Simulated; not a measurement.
# Which axis? Three views of LaGaO₃

LaGaO₃, tetragonal, space group P4/mbm (No. 127); a = 5.440 Å and c = 3.933 Å. This is the relaxed structure, by PBEsol.

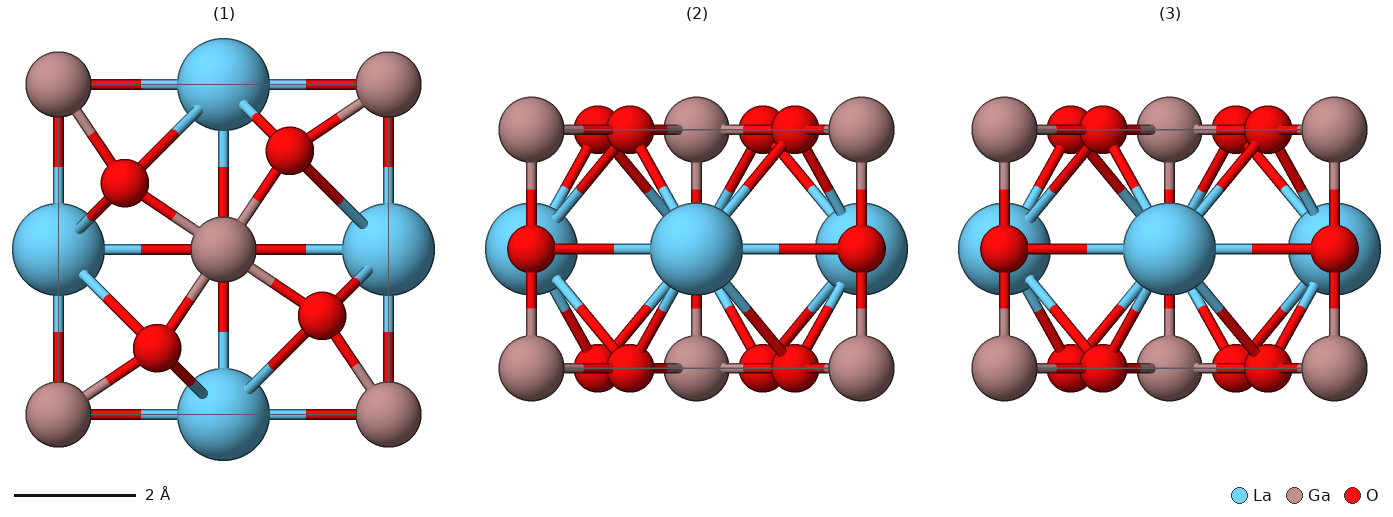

**Which panel looks down c?** Panel (1). Down c the outline of a tetragonal cell is a square, 5.44 Å on a side. The other two show rectangles of 5.44 by 3.93 Å.

Atoms that lie behind one another merge in such a view: the 27 balls drawn show at 17 places down a, 17 places down b and 13 places down c.

Whether LaGaO₃ takes this structure at room conditions isn't tested here.

The run (cell relaxation, PBEsol, LaGaO3, 10 atoms, k-mesh 4×4×6, cutoff 420 eV) took 7.8 s on 4 threads of Arm Neoverse V1, shared host.
